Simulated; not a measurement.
Run report: C, geometry relaxation (part 1 of 3)

System: C (slab, 24 atoms in the cell).
Method: DFT LDA, scalar-relativistic, plane waves, PAW, no spin polarisation.

The structure derives from a Materials Project entry. The input holds or restrains some coordinates. Forces given for the steps count only the free coordinates. It belongs to a series of runs on one base structure; here: clean surface, atoms relaxed.

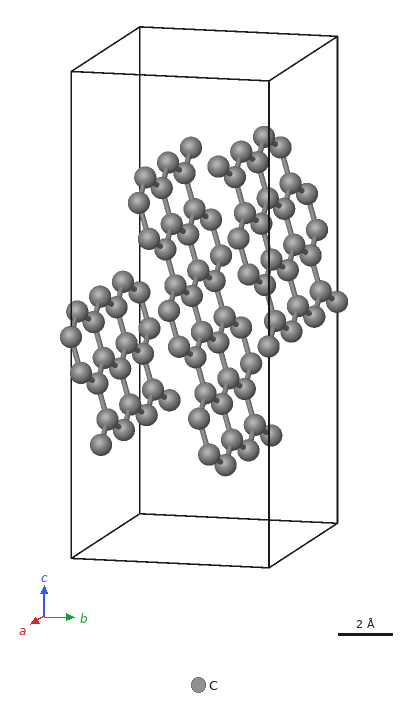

Figure 1. The starting structure (ball-and-stick view of the 3 × 1 repeat of the cell, with the vacuum cut short, seen slightly off an axis). An atom can appear more than once, as a periodic image. Near neighbours in the periodic cell (some may lie outside the picture): C has 2 C at 1.42 Å; C has 3 C at 1.42 Å.

## Key numbers

```json
{"quantity": "outcome", "value": "converged under the restraints of the input"}
{"quantity": "electrons treated", "value": "96"}
{"quantity": "free energy", "value": "−5817.6029 eV"}
{"quantity": "work function, top face", "value": "6.30 eV"}
{"quantity": "work function, bottom face", "value": "6.87 eV"}
{"quantity": "Fermi energy", "value": "−1.525 eV"}
{"quantity": "gap on the k-point mesh", "value": "none (metallic)"}
{"quantity": "final volume", "value": "549.15 Å³"}
{"quantity": "work function (upper face)", "value": "6.30 eV"}
{"quantity": "largest force (length of the vector) at the end, held atoms and coordinates included", "value": "2.922 eV/Å"}
{"quantity": "hardware", "value": "4 threads of Arm Neoverse V2, 24 GiB of memory available, shared host"}
{"quantity": "wall time", "value": "8.1 min (CPU time 32 min)"}
{"quantity": "peak memory", "value": "2.2 GiB"}
```

## Remarks

The program warns: the k-point mesh lowers the symmetry that the run can use.

## The input
```yaml
crystal:
  lattice:
    - [2.45609594, 0.0, 0.0]
    - [-1.22804797, 7.4819892, 0.0]
    - [0.0, 0.0, 29.8834674239]
  atoms:
    - { symbol: C, position: [0.35287284, 0.70574569, 0.30116987] }
    - { symbol: C, position: [0.83939516, 0.67879033, 0.32392966] }
    - { symbol: C, position: [0.07978349, 0.15956698, 0.33486243] }
    - { symbol: C, position: [0.56630581, 0.13261162, 0.35762222] }
    - { symbol: C, position: [0.81246217, 0.62492434, 0.36941145] }
    - { symbol: C, position: [0.29898449, 0.59796898, 0.39217124] }
    - { symbol: C, position: [0.53937282, 0.07874564, 0.40310401] }
    - { symbol: C, position: [0.02589514, 0.05179028, 0.4258638] }
    - { symbol: C, position: [0.2720515, 0.544103, 0.43765304] }
    - { symbol: C, position: [0.75857382, 0.51714764, 0.46041282] }
    - { symbol: C, position: [0.99896215, 0.9979243, 0.4713456] }
    - { symbol: C, position: [0.48548447, 0.97096894, 0.49410538] }
    - { symbol: C, position: [0.73164083, 0.46328165, 0.50589462] }
    - { symbol: C, position: [0.21816315, 0.43632629, 0.5286544] }
    - { symbol: C, position: [0.45855148, 0.91710295, 0.53958718] }
    - { symbol: C, position: [0.9450738, 0.89014759, 0.56234696] }
    - { symbol: C, position: [0.19123015, 0.38246031, 0.5741362] }
    - { symbol: C, position: [0.67775247, 0.35550495, 0.59689599] }
    - { symbol: C, position: [0.9181408, 0.83628161, 0.60782876] }
    - { symbol: C, position: [0.40466312, 0.80932625, 0.63058855] }
    - { symbol: C, position: [0.65081948, 0.30163896, 0.64237778] }
    - { symbol: C, position: [0.1373418, 0.2746836, 0.66513757] }
    - { symbol: C, position: [0.37773013, 0.75546026, 0.67607034] }
    - { symbol: C, position: [0.86425245, 0.7285049, 0.69883013] }
basis:
  ecutwfc: 600.0
  fft_grid_basis: typed
kpoints:
  mp_grid: { grid: [10, 4, 1] }
hamiltonian:
  xc: lda
  pseudopotentials: { kind: paw }
scf:
  occupations: { method: gaussian, width: 0.1 }
output:
  forces: true
  eigenvalues: true
efield:
  axis: 3
  dipole_correction: true
  ramp_width: 0.04
relax:
  adjacent_minimum: "off"
  f_tol: 0.04
  max_steps: 40
  constraints: [{ sites: [0, 1, 2, 3, 4, 5, 6, 7, 8, 9, 10] }]
```

Run as:
```bash
dft run input.yaml --threads 4 --pin off --max-ram 8847MiB --backend cpu --events-out ev --progress --plain --runs-dir out
```

## What the program printed
```
Warning: crystal.symmetry: narrowed to the stabiliser of the k-point mesh — unitary ops 2 → 1; excluded 1 operation that carries a point of the 10×4×1 mesh (shift [0, 0, 0]) off the mesh (the run samples exactly the mesh kpoints.mp_grid names, as under crystal.symmetry.detect: false, and its converged state has the mesh's symmetry, not the crystal's; ε∞, the Born charges and the force constants of a linear response (`dielectric:` by the response, `phonons.method: dfpt`) are averaged over those of the crystal's operations that the state keeps within a tolerance, where `mesh_tensors`, `unaveraged_element` or `gamma_mean_max_change_ev_ang2` stands beside them; a row that `dielectric.field_direction` solves alone is averaged likewise, with nothing beside; a Γ-centred mesh of equal divisions is mapped onto itself by every operation and keeps the whole group, as does a half-shifted one under kpoints.further_shifts: images)
Engine: dft, aarch64-unknown-linux-gnu
Pseudopotentials: kind: paw
Pseudopotential: C, paw, valence charge 4, recommended cutoff 420 eV (normal), C.paw
Functional definition: SPW92
  exchange = slater_x
  correlation = pw_c
Crystal: 24 atoms, lattice volume = 549.153 Å³
Basis set: ecut = 600 eV, 18247 PW (Γ)
Bands: 72, of which v1, the nominal top of the filled ones, is band 48 counted from 1 (47 counted from 0)
Symmetry: 1 space group operations
k-points: 22 of 40 (time reversal used)
Non-local potential: C, projectors of the file, l = 0: 2, l = 1: 2, l = 2: 1
PAW form: soft (Blöchl's): semilocal exchange-correlation on the pseudo side does not see the compensation charge
PAW frozen core: C, regenerated for the run's functional, and the local potential with it (the file was generated under x = pbe(κ = 0.804, μ = 0.2195149727645171), c = pbe(β = 0.06672455060314922))
PAW one-centre angular grid: C, 110 points (default); XC on 64 Gauss nodes
Initial density: superposition of atomic densities (neutral atoms: chi_scale 0, normalization atom), corrected by the library's trained network
Initial wavefunctions: pseudopotential atomic-orbital guess
Functional: x = slater, c = lda
SCF iter   1: F=—  HF=-5817.274046 eV  |F-HF|=—  |Δ(HF+E_count)|=         —  Δρ=2.26e-2  dr2=6.28e0  ethr=1.77e-3  p=-0.000 e·Å  D=-5.64e-10 V/Å  ΔV_dip=0.00 eV  dr2_dipole=2.45e-6  V_vac-E_F(+/−)=7.70/7.70 eV  ⟨swp⟩=13.0  Hψ=10953  notcnv=0  defer=233
efield: sawtooth ramp at fractional position 0.9800 (placed from the atoms, in the widest stretch of the axis that holds none; the zero of the levels goes with the place), width 0.0400; the density the first Hamiltonian is built on has a dipole p = -0.000 e·Å; the dipole correction subtracts the counter field D = -5.64e-10 V/Å, which shifts the + side's vacuum level by +0.00 eV against the − side's; the planar-averaged density in the ramp window peaks in size at 1.3e-5 e/Å³
preconditioner: auto → LDOS  [metal: Δε(μ)=0.041 eV  Ē_g=14.125 eV  σ=0.100 eV  W_gap=0.22  n_scr=74 (ndim 8)  ℏωp=15.5 eV  f_vac=0.537  D(μ)=11.72/eV (n_scr^D=70)  β→1.0]
SCF iter   2: F=—  HF=-5817.051086 eV  |F-HF|=—  |Δ(HF+E_count)|=   2.23e-1  Δρ=1.15e-2  dr2=2.06e0  ethr=1.77e-3  p=0.000 e·Å  D=1.74e-5 V/Å  ΔV_dip=-0.00 eV  dr2_dipole=9.50e-6  V_vac-E_F(+/−)=7.12/7.12 eV  ⟨swp⟩=2.6  Hψ=2501  notcnv=0  defer=370
SCF iter   3: F=—  HF=-5816.972224 eV  |F-HF|=—  |Δ(HF+E_count)|=   7.89e-2  Δρ=4.90e-3  dr2=2.19e-1  ethr=1.77e-3  p=0.000 e·Å  D=2.64e-5 V/Å  ΔV_dip=-0.00 eV  dr2_dipole=1.17e-5  V_vac-E_F(+/−)=7.08/7.08 eV  ⟨swp⟩=1.5  Hψ=1224  notcnv=0  defer=370
SCF iter   4: F=—  HF=-5816.957039 eV  |F-HF|=—  |Δ(HF+E_count)|=   1.52e-2  Δρ=3.44e-3  dr2=1.49e-1  ethr=2.28e-4  p=0.000 e·Å  D=4.15e-5 V/Å  ΔV_dip=-0.00 eV  dr2_dipole=1.46e-5  V_vac-E_F(+/−)=6.90/6.90 eV  ⟨swp⟩=2.0  Hψ=1878  notcnv=0  defer=393
SCF iter   5: F=—  HF=-5816.944985 eV  |F-HF|=—  |Δ(HF+E_count)|=   1.21e-2  Δρ=1.87e-3  dr2=4.69e-2  ethr=1.55e-4  p=0.000 e·Å  D=3.22e-5 V/Å  ΔV_dip=-0.00 eV  dr2_dipole=6.95e-6  V_vac-E_F(+/−)=6.79/6.79 eV  ⟨swp⟩=1.8  Hψ=1996  notcnv=0  defer=362
SCF iter   6: F=—  HF=-5816.939718 eV  |F-HF|=—  |Δ(HF+E_count)|=   5.27e-3  Δρ=7.01e-4  dr2=1.19e-2  ethr=4.89e-5  p=0.000 e·Å  D=3.55e-5 V/Å  ΔV_dip=-0.00 eV  dr2_dipole=8.64e-7  V_vac-E_F(+/−)=6.74/6.74 eV  ⟨swp⟩=1.9  Hψ=2169  notcnv=0  defer=356
SCF iter   7: F=—  HF=-5816.938043 eV  |F-HF|=—  |Δ(HF+E_count)|=   1.67e-3  Δρ=4.64e-4  dr2=3.06e-3  ethr=1.24e-5  p=0.000 e·Å  D=1.77e-5 V/Å  ΔV_dip=-0.00 eV  dr2_dipole=6.09e-8  V_vac-E_F(+/−)=6.78/6.78 eV  ⟨swp⟩=2.9  Hψ=1961  notcnv=0  defer=356
SCF iter   8: F=—  HF=-5816.937733 eV  |F-HF|=—  |Δ(HF+E_count)|=   3.10e-4  Δρ=2.63e-4  dr2=7.06e-4  ethr=3.19e-6  p=0.000 e·Å  D=7.58e-6 V/Å  ΔV_dip=-0.00 eV  dr2_dipole=1.03e-6  V_vac-E_F(+/−)=6.83/6.83 eV  ⟨swp⟩=2.0  Hψ=1924  notcnv=0  defer=356
SCF iter   9: F=—  HF=-5816.937700 eV  |F-HF|=—  |Δ(HF+E_count)|=   3.35e-5  Δρ=8.66e-5  dr2=9.68e-5  ethr=7.36e-7  p=0.000 e·Å  D=4.63e-6 V/Å  ΔV_dip=-0.00 eV  dr2_dipole=7.27e-8  V_vac-E_F(+/−)=6.85/6.85 eV  ⟨swp⟩=2.0  Hψ=2063  notcnv=0  defer=357
SCF iter  10: F=-5816.937748 eV  HF=-5816.937745 eV  |F-HF|=3.23e-6  |Δ(HF+E_count)|=   4.48e-5  Δρ=3.39e-5  dr2=1.09e-5  ethr=4.17e-8  p=0.000 e·Å  D=3.79e-6 V/Å  ΔV_dip=-0.00 eV  dr2_dipole=3.92e-8  V_vac-E_F(+/−)=6.86/6.86 eV  ⟨swp⟩=32.0  Hψ=12597  notcnv=0
SCF 1 converged in 10 iterations: F = -5816.937748 eV  dr2 = 1.09e-5
  greatest PAW one-centre occupation: 0.689 electrons in one spin orbital (limit 2), on the C atom at site 23 (counted from 0), in its partial waves of l = 0
relax step   1: F+E_penalty+E_count = -5816.93774784 eV  Δ(F+E_penalty+E_count) = +0.000e0 eV  max|allowed force component| = 2.809e0 eV/Å  Δτ_max = 0.0000 Å  (10 SCF iters, dr2 threshold 4.00e-5 eV, accepted)
Initial density: handed on by an earlier stage of this run
Initial wavefunctions: those handed on with the density
iter 1 solved again at ethr=1.16e-3 eV; its pass at ethr=3.10e-3 eV (dr2=1.11e0 eV) is discarded
SCF iter   1: F=—  HF=-5817.373063 eV  |F-HF|=—  |Δ(HF+E_count)|=         —  Δρ=1.61e-2  dr2=1.24e0  ethr=1.16e-3  p=0.000 e·Å  D=3.79e-6 V/Å  ΔV_dip=-0.00 eV  dr2_dipole=2.39e-3  V_vac-E_F(+/−)=6.86/6.86 eV  ⟨swp⟩=1.0  Hψ=5597  notcnv=0  defer=375
efield: sawtooth ramp at fractional position 0.9800 (handed on by an earlier solve), width 0.0400; the density the first Hamiltonian is built on has a dipole p = 0.000 e·Å; the dipole correction subtracts the counter field D = 3.79e-6 V/Å, which shifts the + side's vacuum level by -0.00 eV against the − side's; the planar-averaged density in the ramp window peaks in size at 3.3e-7 e/Å³
preconditioner: auto → LDOS  [metal: Δε(μ)=0.013 eV  Ē_g=14.157 eV  σ=0.100 eV  W_gap=0.07  n_scr=74 (ndim 8)  ℏωp=15.5 eV  f_vac=0.544  D(μ)=14.36/eV (n_scr^D=84)  β→1.0]
SCF iter   2: F=—  HF=-5817.394976 eV  |F-HF|=—  |Δ(HF+E_count)|=   2.19e-2  Δρ=1.31e-2  dr2=1.39e0  ethr=1.16e-3  p=0.014 e·Å  D=4.49e-3 V/Å  ΔV_dip=-0.13 eV  dr2_dipole=2.07e-1  V_vac-E_F(+/−)=6.75/6.88 eV  ⟨swp⟩=3.3  Hψ=2431  notcnv=0  defer=375
SCF iter   3: F=—  HF=-5817.115852 eV  |F-HF|=—  |Δ(HF+E_count)|=   2.79e-1  Δρ=2.09e-3  dr2=3.02e-2  ethr=1.16e-3  p=0.008 e·Å  D=2.76e-3 V/Å  ΔV_dip=-0.08 eV  dr2_dipole=6.94e-4  V_vac-E_F(+/−)=6.79/6.87 eV  ⟨swp⟩=2.5  Hψ=2043  notcnv=0  defer=375
SCF iter   4: F=—  HF=-5817.114694 eV  |F-HF|=—  |Δ(HF+E_count)|=   1.16e-3  Δρ=1.41e-3  dr2=6.99e-2  ethr=3.15e-5  p=0.011 e·Å  D=3.57e-3 V/Å  ΔV_dip=-0.11 eV  dr2_dipole=3.71e-2  V_vac-E_F(+/−)=6.77/6.87 eV  ⟨swp⟩=2.3  Hψ=2420  notcnv=0  defer=384
SCF iter   5: F=—  HF=-5817.113402 eV  |F-HF|=—  |Δ(HF+E_count)|=   1.29e-3  Δρ=1.05e-3  dr2=3.71e-2  ethr=3.15e-5  p=0.012 e·Å  D=3.83e-3 V/Å  ΔV_dip=-0.11 eV  dr2_dipole=1.98e-2  V_vac-E_F(+/−)=6.76/6.87 eV  ⟨swp⟩=1.0  Hψ=1199  notcnv=0  defer=384
SCF iter   6: F=—  HF=-5817.112749 eV  |F-HF|=—  |Δ(HF+E_count)|=   6.52e-4  Δρ=4.27e-4  dr2=2.49e-3  ethr=3.15e-5  p=0.013 e·Å  D=4.30e-3 V/Å  ΔV_dip=-0.13 eV  dr2_dipole=7.28e-6  V_vac-E_F(+/−)=6.74/6.87 eV  ⟨swp⟩=1.0  Hψ=1199  notcnv=0  defer=384
SCF iter   7: F=—  HF=-5817.112374 eV  |F-HF|=—  |Δ(HF+E_count)|=   3.76e-4  Δρ=3.03e-4  dr2=1.08e-3  ethr=2.59e-6  p=0.013 e·Å  D=4.41e-3 V/Å  ΔV_dip=-0.13 eV  dr2_dipole=5.03e-5  V_vac-E_F(+/−)=6.74/6.87 eV  ⟨swp⟩=2.0  Hψ=1967  notcnv=0  defer=384
SCF iter   8: F=—  HF=-5817.112315 eV  |F-HF|=—  |Δ(HF+E_count)|=   5.88e-5  Δρ=1.86e-4  dr2=4.87e-4  ethr=1.13e-6  p=0.014 e·Å  D=4.61e-3 V/Å  ΔV_dip=-0.14 eV  dr2_dipole=5.44e-5  V_vac-E_F(+/−)=6.74/6.88 eV  ⟨swp⟩=2.9  Hψ=2131  notcnv=0  defer=384
SCF iter   9: F=—  HF=-5817.112257 eV  |F-HF|=—  |Δ(HF+E_count)|=   5.85e-5  Δρ=7.71e-5  dr2=1.02e-4  ethr=5.08e-7  p=0.014 e·Å  D=4.69e-3 V/Å  ΔV_dip=-0.14 eV  dr2_dipole=1.64e-5  V_vac-E_F(+/−)=6.74/6.88 eV  ⟨swp⟩=2.4  Hψ=1656  notcnv=0  defer=384
SCF iter  10: F=-5817.112234 eV  HF=-5817.112265 eV  |F-HF|=3.13e-5  |Δ(HF+E_count)|=   8.70e-6  Δρ=4.22e-5  dr2=3.34e-5  ethr=1.04e-7  p=0.014 e·Å  D=4.58e-3 V/Å  ΔV_dip=-0.14 eV  dr2_dipole=9.26e-6  V_vac-E_F(+/−)=6.74/6.88 eV  ⟨swp⟩=23.1  Hψ=10558  notcnv=0
SCF 2 converged in 10 iterations: F = -5817.112234 eV  dr2 = 3.34e-5
[... from here on the iterations of each SCF are left out, up to the last one ...]
relax step   2: F+E_penalty+E_count = -5817.11223387 eV  Δ(F+E_penalty+E_count) = -1.745e-1 eV  max|allowed force component| = 1.534e0 eV/Å  Δτ_max = 0.1938 Å  (10 SCF iters, dr2 threshold 1.00e-4 eV, accepted)
efield: sawtooth ramp at fractional position 0.9800 (handed on by an earlier solve), width 0.0400; the density the first Hamiltonian is built on has a dipole p = 0.014 e·Å; the dipole correction subtracts the counter field D = 4.58e-3 V/Å, which shifts the + side's vacuum level by -0.14 eV against the − side's; the planar-averaged density in the ramp window peaks in size at 2.5e-7 e/Å³
preconditioner: auto → LDOS  [metal: Δε(μ)=0.014 eV  Ē_g=14.153 eV  σ=0.100 eV  W_gap=0.08  n_scr=74 (ndim 8)  ℏωp=15.5 eV  f_vac=0.547  D(μ)=12.52/eV (n_scr^D=74)  β→1.0]
SCF 3 converged in 8 iterations: F = -5817.242484 eV  dr2 = 5.83e-5
relax step   3: F+E_penalty+E_count = -5817.24248402 eV  Δ(F+E_penalty+E_count) = -1.303e-1 eV  max|allowed force component| = 2.846e-1 eV/Å  Δτ_max = 0.1948 Å  (8 SCF iters, dr2 threshold 1.00e-4 eV, accepted)
efield: sawtooth ramp at fractional position 0.9800 (handed on by an earlier solve), width 0.0400; the density the first Hamiltonian is built on has a dipole p = 0.024 e·Å; the dipole correction subtracts the counter field D = 7.95e-3 V/Å, which shifts the + side's vacuum level by -0.24 eV against the − side's; the planar-averaged density in the ramp window peaks in size at 3.5e-7 e/Å³
preconditioner: auto → LDOS  [metal: Δε(μ)=0.020 eV  Ē_g=14.172 eV  σ=0.100 eV  W_gap=0.11  n_scr=74 (ndim 8)  ℏωp=15.5 eV  f_vac=0.551  D(μ)=10.08/eV (n_scr^D=60)  β→1.0]
SCF 4 converged in 11 iterations: F = -5817.365353 eV  dr2 = 8.70e-7
relax step   4: F+E_penalty+E_count = -5817.36535290 eV  Δ(F+E_penalty+E_count) = -1.229e-1 eV  max|allowed force component| = 7.537e-1 eV/Å  Δτ_max = 0.1951 Å  (11 SCF iters, dr2 threshold 5.06e-6 eV, accepted)
efield: sawtooth ramp at fractional position 0.9800 (handed on by an earlier solve), width 0.0400; the density the first Hamiltonian is built on has a dipole p = 0.019 e·Å; the dipole correction subtracts the counter field D = 6.42e-3 V/Å, which shifts the + side's vacuum level by -0.19 eV against the − side's; the planar-averaged density in the ramp window peaks in size at 1.2e-7 e/Å³
preconditioner: auto → LDOS  [metal: Δε(μ)=0.020 eV  Ē_g=14.171 eV  σ=0.100 eV  W_gap=0.11  n_scr=74 (ndim 8)  ℏωp=15.5 eV  f_vac=0.554  D(μ)=8.49/eV (n_scr^D=40)  β→1.0]
SCF 5 converged in 8 iterations: F = -5817.504325 eV  dr2 = 1.22e-5
relax step   5: F+E_penalty+E_count = -5817.50432513 eV  Δ(F+E_penalty+E_count) = -1.390e-1 eV  max|allowed force component| = 1.063e0 eV/Å  Δτ_max = 0.1952 Å  (8 SCF iters, dr2 threshold 3.55e-5 eV, accepted)
efield: sawtooth ramp at fractional position 0.9800 (handed on by an earlier solve), width 0.0400; the density the first Hamiltonian is built on has a dipole p = 0.037 e·Å; the dipole correction subtracts the counter field D = 1.21e-2 V/Å, which shifts the + side's vacuum level by -0.36 eV against the − side's; the planar-averaged density in the ramp window peaks in size at 2.0e-7 e/Å³
preconditioner: auto → LDOS  [metal: Δε(μ)=0.022 eV  Ē_g=14.127 eV  σ=0.100 eV  W_gap=0.12  n_scr=74 (ndim 8)  ℏωp=15.5 eV  f_vac=0.557  D(μ)=9.02/eV (n_scr^D=52)  β→1.0]
SCF 6 converged in 6 iterations: F = -5817.537756 eV  dr2 = 3.12e-5
```
